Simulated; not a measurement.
# The self-interstitial P_i (6-fold void) in BP (F-43m) at charge −2, part 2 of 2

Wanted: the geometry of P_i (6-fold void) at charge −2 in BP (F-43m), and the states that it brings. We take a cell of 54 host atoms with 1 P put in.

Plane-wave PAW DFT, r2SCAN; relaxation and single points of a defect supercell at fixed charge in a uniform background.

So far: The starting structure; Relaxation, r2SCAN.

## 2. Relaxation, r2SCAN (continued)

Level of this step: plane-wave PAW DFT, r2SCAN; relaxation of all atoms of a defect supercell at fixed charge in a uniform background; PAW set soft_1.

Relaxation path:

```
step  energy less that of the first step (eV)  largest force component (eV/Å)
   1                                   0.0000                          9.2245
   2                                  -3.7303                          4.1751
   3                                  -5.1960                          1.1477
   4                                  -5.8136                          1.7855
   5                                  -5.9370                          1.6033
   6                                  -6.4372                          1.1254
   7                                  -6.7294                          0.9152
   8                                  -6.9633                          1.1488
   9                                  -7.1190                          0.2183
  10                                  -7.1304                          0.0854
  11                                  -7.1251                          0.1051
  12                                  -7.1317                          0.0167
```

Relaxation step 11 was tried and not accepted.

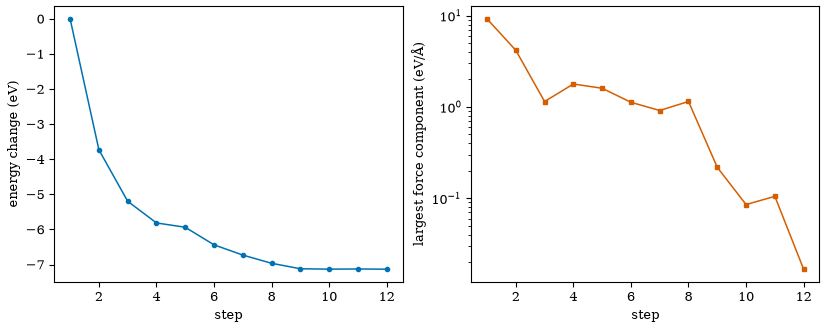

Energy and largest force along the relaxation.

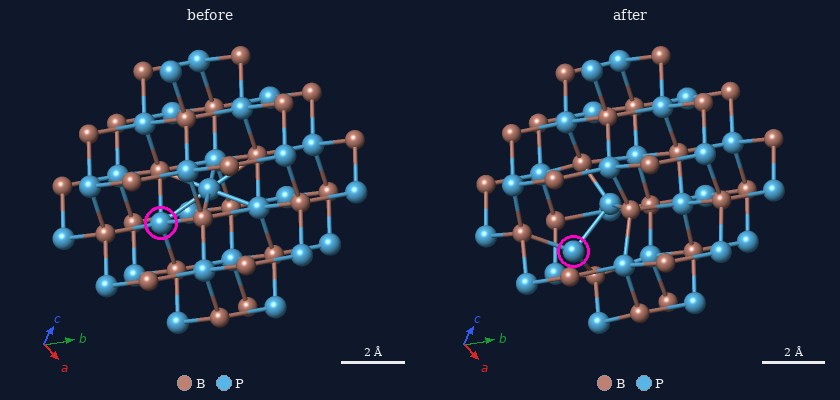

Before and after: the atoms that start within 5 Å of the centre. P50, which moves most, is ringed if it is among them.

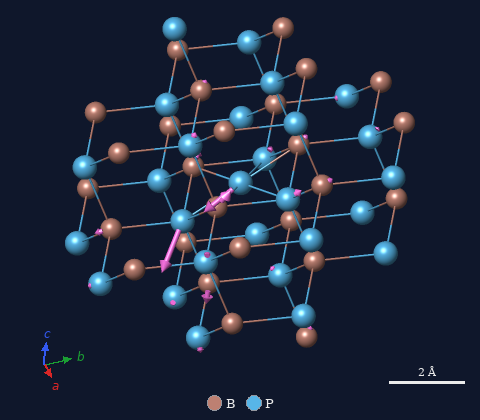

Displacements in the relaxation from the typed sites near the centre, exaggerated, the mean shift taken out; the longest in the cell stands for 1.03 Å.

The atoms that moved most (Å, from the sites as typed, ahead of the random displacement, the mean shift of all atoms taken out):

```
atom      dx      dy      dz  length
 P50  -0.889   0.367   0.375   1.032
 P55  -0.756   0.181  -0.195   0.801
  B3   0.335   0.088   0.085   0.357
  B1  -0.270  -0.112   0.084   0.304
 B39   0.190  -0.083  -0.102   0.231
 B15  -0.130   0.060  -0.102   0.176
 P38   0.155   0.016   0.073   0.172
 P18  -0.091  -0.039   0.073   0.123
```

The largest force component ends at 0.0167 eV/Å, within the tolerance of 0.02 eV/Å. The energy fell by 7.13 eV, counted from the randomly displaced start.

Neighbours of P55 at the end:

```
atom  distance (Å)
 B39         1.849
  B3         1.891
 P50         1.982
 P20         2.438
 P38         2.495
  B1         2.642
 P42         2.756
 B45         2.766
```

Among the bonds that opened: P50–B39 1.96 to 3.16 Å.

Among the atoms that came to bonding distance: P50–P8 2.44 Å (from 3.21); P50–P18 2.49 Å (from 3.21).

## 3. Single point

This run also reports how far each state near the gap is spread, and the spin density at the nuclei.

qm2_M1.point/input.yaml reads:

```yaml
crystal:
  checkpoint: "../qm2_M1.relax.run"
  host: checkpoint
total_charge: -2
basis:
  ecutwfc: 500
  xc_grid: 2
hamiltonian:
  xc: r2scan
  pseudopotentials: { kind: paw, paw: { folder: soft_1 } }
kpoints:
  mp_grid: { grid: [2, 2, 2], shift: [0.5, 0.5, 0.5] }
magnetization:
  spin_polarized: true
  initial_magnetization: 1
  spin_locking: { lock_magnetization: hard }
scf:
  occupations: { method: fixed }
  max_iter: 100
output:
  forces: true
  eigenvalues: true
  charged_corrections:
    epsilon: 9.31
    static_epsilon: 9.42
    defect_position: [0.791667, 0.125, 0.291667]
  eigenstates: { localisation: true }
  populations: true
  efg: {}
  band_densities: [{ bands: [v1, v1] }, { bands: [c1, c1] }]
  write_density: true
  write_potential: true
  volumetric_format: npy
  elf: true
checkpoint:
  read: "../qm2_M1.relax.run"
  write: "../qm2_M1.point.run"
  compress: false
  write_wavefunctions: false
  write_every: 100000
```

The run is started by

```bash
dft run input.yaml --threads 4 --pin off --max-ram 7536MiB --backend cpu --events-out ev --progress --plain --runs-dir out
```

Numbers of over 12 decimals in the logs are rounded to 6 here.

What it wrote:

```text
[...]
crystal.checkpoint: the structure is that of <dir>, a `relax` run, at its step 12: its result, under r2scan at a charge of -2 e; 55 atoms read, 0 with a starting moment; crystal.structure_sha256 for this input is
[...]
Crystal: 55 atoms, lattice volume = 630.129 Å³
Basis set: ecut = 500 eV, 16049 PW (Γ), exchange–correlation on 144×144×144 points (8 copies of the dense FFT grid, shifted against one another)
Bands: 167, of which v1, the nominal top of the filled ones, is band 112 counted from 1 (111 counted from 0)
Symmetry: 1 space group operations
[...]
k-points: 4 of 8 (time reversal used)
[...]
Stability of the state it starts from, as read at its close in the collinear treatment: not read, because the mixer in use, unlike msr1, does not test its closes by its own steps (another_mixer); its run was given moments
Starting moments: Σ|m| = 1 μB on 55 of 55 sites; this step starts from the density that it was given
[...]
SCF iter   1: F=—  HF=-25479.910334 eV  |F-HF|=—  |Δ(HF+E_count)|=         —  Δρ=3.00e-7 (↑2.96e-7 ↓3.00e-7)  dr2=2.35e-9  dr2_τ=8.66e-12  dr2_m=7.83e-12  M=1.000 μB ∫|m|=1.021 μB  β_m=1.20  ethr=3.35e-12  ⟨swp⟩=3.5  Hψ=3138  notcnv=0
[...]
SCF iter   2: F=-25479.910334 eV  HF=-25479.910334 eV  |F-HF|=5.68e-10  |Δ(HF+E_count)|=  3.09e-10  Δρ=2.26e-7 (↑2.26e-7 ↓2.25e-7)  dr2=1.31e-9  dr2_τ=4.95e-12  dr2_m=6.66e-13  M=1.000 μB ∫|m|=1.021 μB  ethr=1.05e-12  ⟨swp⟩=7.2  Hψ=5391  notcnv=0
SCF 1 converged in 2 iterations: F = -25479.910334 eV  dr2 = 1.31e-9
[...]
this state was not tested for a lower state beside it, because the mixer in use, unlike msr1, does not test its closes by its own steps (another_mixer; see scf.mixing.algorithm and scf.lower_state_search)
SCF converged after 2 iterations
Magnetization: 1.0000 μB (112.0000 up, 111.0000 down)
Absolute magnetization: 1.0221 μB (∫|ρ↑−ρ↓|, with the PAW one-centre terms)
[...]
Per-site moments (μB) at R_I (Å): [(0.010221, 0.770884), (0.00599415, 0.807852), (0.010822, 0.769984), [... 52 left out ...]
Free energy (F): -25479.910334 eV
[...]
Internal energy: -25479.910334 eV  (E = F + TS)
E sigma→0 (E₀):  -25479.910334 eV
Fermi energy:    11.267420 (↑ 11.385430, ↓ 10.293978) eV
[...]
--- Forces (eV/Å), atoms counted from 1 ---
  atom   1  B      0.01114941    -0.01449457     0.00321378
  atom   2  P      0.00231435    -0.00192338    -0.00062587
  atom   3  B     -0.00281429     0.00962638     0.00337103
  [... 3 atoms left out ...]
  atom   7  B      0.00069446     0.00148553     0.00430483
  [... 12 atoms left out ...]
  atom  20  P     -0.00340805     0.00664484     0.00037174
  [... 17 atoms left out ...]
  atom  38  P     -0.00201302    -0.00946242    -0.00472451
  atom  39  B      0.00425002     0.00812407     0.00428092
  [... 2 atoms left out ...]
  atom  42  P     -0.00348338    -0.00097699    -0.00386784
  atom  43  B     -0.00132248    -0.00324522     0.00262102
  [... 1 atom left out ...]
  atom  45  B      0.00865642     0.00474600     0.00342658
  [... 4 atoms left out ...]
  atom  50  P     -0.00469333     0.01280990    -0.00498984
  [... 4 atoms left out ...]
  atom  55  P     -0.00305808    -0.01667952     0.01678067
  max |Σ_I F_I| component: 2.38e-3 eV/Å
--- PAW observables at the nuclei: V_zz in 10²¹ V/m², potentials from the cell's mean, atoms counted from 1 ---
  [... 4 lines on atoms farther from the defect left out ...]
  atom   3  B  V_zz =    +0.403961   η = 0.6768   by run symmetry: allowed
            electrostatic potential = -326.873123 V   contact ρ = 485.440817 e/Å³   contact ρ_s (e/Å³): all electrons +0.117597, valence +0.114876
  [... 6 lines on atoms farther from the defect left out ...]
  atom   7  B  V_zz =    -0.104593   η = 0.8042   by run symmetry: allowed
[...]
atom  20  P  V_zz =    -1.669512   η = 0.6519   by run symmetry: allowed
[...]
atom  38  P  V_zz =    +1.412560   η = 0.3302   by run symmetry: allowed
[...]
atom  39  B  V_zz =    +0.369209   η = 0.9728   by run symmetry: allowed
[...]
atom  42  P  V_zz =    +0.871603   η = 0.2558   by run symmetry: allowed
[...]
atom  43  B  V_zz =    -0.048831   η = 0.5701   by run symmetry: allowed
[...]
atom  45  B  V_zz =    +0.186061   η = 0.4107   by run symmetry: allowed
[...]
atom  50  P  V_zz =    -5.700920   η = 0.4310   by run symmetry: allowed
[...]
atom  55  P  V_zz =    -5.469425   η = 0.4532   by run symmetry: allowed
[...]
--- Charged-cell corrections in eV (Makov–Payne, q = -2.000 e, ε = 9.310 of the electrons, 9.420 with the ions) ---
[...]
E_corr1          = +1.042146  (monopole, q²α_M/2εL)
  F Makov-Payne    = n/a  (the rows are of the electrons' constant alone; dft place-levels tells what screens the charge)
[...]
--- Band table (eV; the first three rows and the last of 8) ---
[...]
[... further k-points left out ...]
--- Löwdin populations: 55 sites ---
  site symbol       q [e]    m [muB]
     0      B      3.6848     0.0253
     1      P      4.3213     0.0157
     2      B      3.6868     0.0285
  [... 3 atoms left out ...]
     6      B      3.6611     0.0139
  [... 12 atoms left out ...]
    19      P      4.2642     0.0072
  [... 17 atoms left out ...]
    37      P      4.2589     0.0179
    38      B      3.7257     0.0231
  [... 2 atoms left out ...]
    41      P      4.3311     0.0054
    42      B      3.6597     0.0114
  [... 1 atom left out ...]
    44      B      3.6644     0.0171
  [... 4 atoms left out ...]
    49      P      4.7023     0.0247
  [... 4 atoms left out ...]
    54      P      4.6962     0.0220
  spilling = 0.010314 (of n_electrons = 223.000000)
--- Band densities, each state counted as filled ---
  window                                       electrons  max residual (eV)  cut levels
  bands: [v1, v1]                    1.000000 + 1.000000             1.2e-5           0
  bands: [c1, c1]                    1.000000 + 1.000000             1.8e-4           0
```

Wall time 27 s (4 threads of Intel Xeon 6975P-C (Granite Rapids), shared host); peak memory 3 GiB; 99 s of CPU time.

States next to the filling edge at the first k-point, on the run's own zero (eigenstates.tsv). The participation number counts the atoms that a state is spread over, of 55; bands count from 0.

```
spin  band  energy (eV)  occupation  participation  largest share on  share
down   105        8.377        1.00           52.3               P14   0.03
down   106        8.713        1.00           19.5               P50   0.16
down   107        9.031        1.00           37.1               P55   0.09
down   108        9.219        1.00           51.9               B27   0.04
down   109        9.465        1.00           15.0               P55   0.22
down   110        9.827        1.00           11.0               P50   0.24
down   111       11.149        0.00           51.5               P50   0.03
down   112       11.322        0.00           51.4               P30   0.03
down   113       11.371        0.00           50.8               P30   0.03
down   114       11.550        0.00           51.5                P2   0.03
down   115       11.633        0.00           45.3               P24   0.04
  up   106        8.680        1.00           19.3               P50   0.16
  up   107        9.010        1.00           35.9               P55   0.10
  up   108        9.201        1.00           52.1               B27   0.04
  up   109        9.436        1.00           15.6               P55   0.21
  up   110        9.788        1.00           11.0               P50   0.25
  up   111       11.082        1.00           50.8               P50   0.04
  up   112       11.272        0.00           51.4               P30   0.03
  up   113       11.327        0.00           50.9               P30   0.03
  up   114       11.499        0.00           51.0                P2   0.03
  up   115       11.580        0.00           45.5               P24   0.04
  up   116       11.639        0.00           43.1               P10   0.04
```

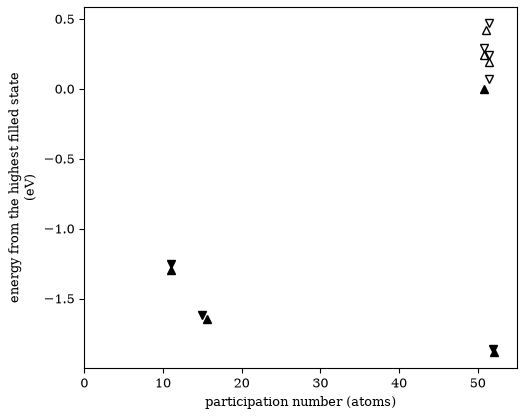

States next to the filling edge at the first k-point: energy against spread. Filled marks are occupied, open marks empty; triangles up and down are the spins.

Löwdin populations of the atoms near the centre, and their excess over far atoms of the same element, which can also hold differences between inequivalent host sites (the log counts sites from 0):

```
atom  distance from the centre (Å)  electrons  excess
 P55                          0.80      4.696   0.388
  B3                          1.92      3.687   0.017
 B39                          1.95      3.726   0.056
 B45                          1.97      3.664  -0.005
 P20                          1.97      4.264  -0.044
 P38                          2.01      4.259  -0.049
 P50                          2.76      4.702   0.394
 P42                          2.87      4.331   0.023
```

The atoms' spheres hold 0.29 of the 1 μB, none over 0.02 μB.

Contact couplings A = (2/3) μ0 ge μB gN μN ρs / (2S h), for each element's most abundant magnetic isotope:

```
atom  isotope  distance from the centre (Å)  contact spin density (e/Å³)  A (MHz)
 P55      31P                          0.80                        0.403    108.1
 P26      31P                          3.78                        0.390    104.6
 P38      31P                          2.01                        0.370     99.4
 P30      31P                          4.35                        0.361     96.8
 P14      31P                          3.61                        0.317     84.9
  P2      31P                          4.90                        0.310     83.3
 P52      31P                          3.00                        0.273     73.3
 P48      31P                          4.35                        0.248     66.6
  P4      31P                          4.39                        0.240     64.4
  P6      31P                          4.33                        0.226     60.7
```

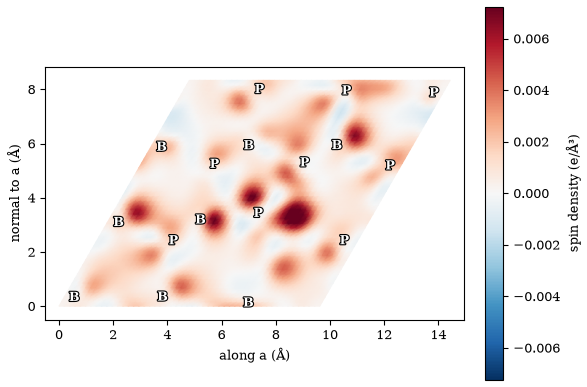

Spin density in the ab plane at fractional z = 0.292, through the centre, with atoms of P and B within 0.45 Å of it.

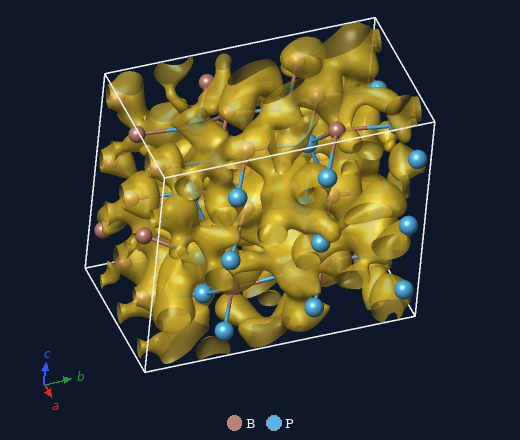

Surface of spin density = 0.0023 e/Å³, which holds about 50 % of the integral of its size. Bonds to atoms that aren't drawn are left out.

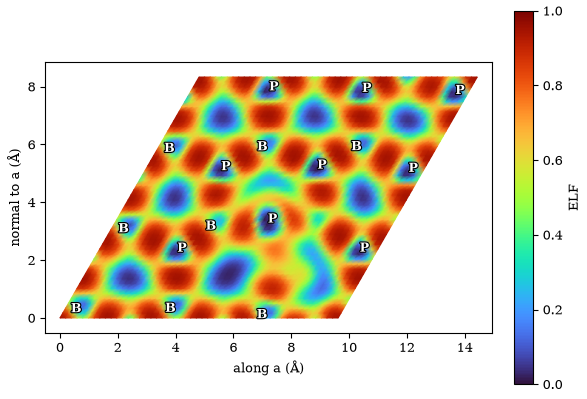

ELF in the ab plane at fractional z = 0.292, through the centre, with atoms of P and B within 0.45 Å of it. It is the smooth field of the valence electrons, not physical close to the nuclei.

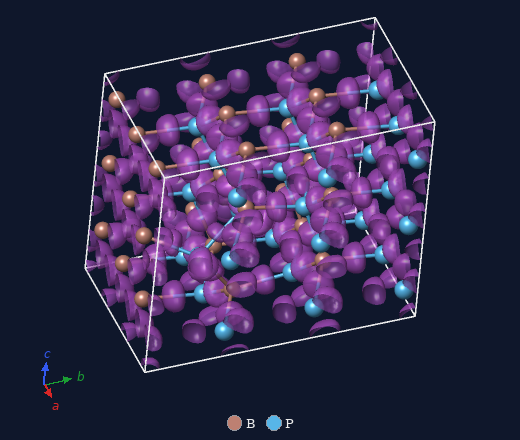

Surface of ELF = 0.85. Bonds to atoms that aren't drawn are left out.

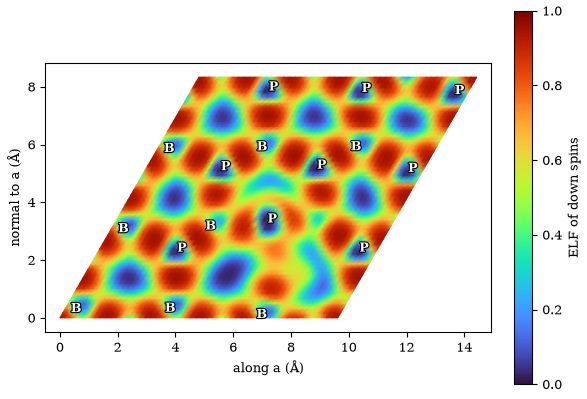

ELF of down spins in the ab plane at fractional z = 0.292, through the centre, with atoms of P and B within 0.45 Å of it. It is the smooth field of the valence electrons, not physical close to the nuclei.

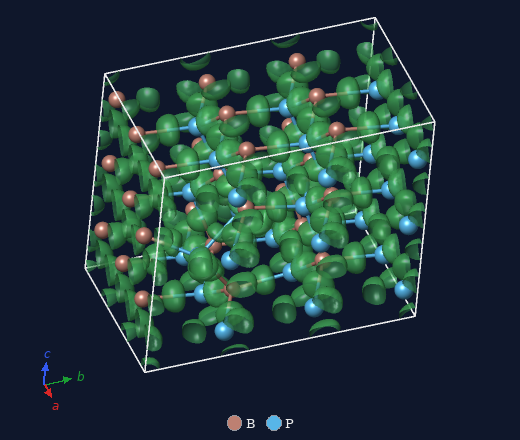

Surface of ELF of down spins = 0.85. Bonds to atoms that aren't drawn are left out.

## 4. Results

* charge: −2
* total moment: 1.00 μB, locked in the input
* energy gained in the first finished relaxation of this state as set up: 7.13 eV, from the start as set up
* largest displacement from the places given at the start: 1.03 Å
* neighbours of P55: B 1.85, B 1.89, P 1.98, P 2.44, P 2.49, B 2.64 Å
* states at the filling edge: highest filled above lowest empty

In words: At charge −2 the cell relaxes by 7.13 eV from its start (a figure that depends in part on that start) in its first finished relaxation; after the last one (r2SCAN) atoms stand up to 1.03 Å from the places given at the start. The energy fell by 7.132 eV from the randomly displaced start; against the sites as typed, P50 ends farthest off, by 1.03 Å, once the mean shift is taken out. P55 ends 0.80 Å from where it was put, so the defect's name tells the start alone. Under r2SCAN at a 2×2×2 shifted mesh, the highest filled level lies above the lowest empty one, over k-points or spin channels, which fixed occupations don't describe. Under r2SCAN the spin or a carrier reads as spread out; as far as it is, those hyperfine couplings shrink as the cell grows and aren't those of a centre alone. Keep in mind: r2SCAN makes the gap too small and tends to spread out bound carriers.

[Logs are printed without paths, hosts, clocks, repeated set-up lines and the standing remarks that a program may print on its own settings, such as how far it seeks lower states.]

[Hosts, paths, dates, database ids (printed as entryN), source tags and the programs' standing remarks are cut or masked in the printed files.]

[A defect's name tells the site on which it was built; relaxed atoms can leave that site.]

[For some hosts the program warned that the k-mesh of the response run may be too coarse for force constants and the static dielectric constant; such warnings are not shown here.]
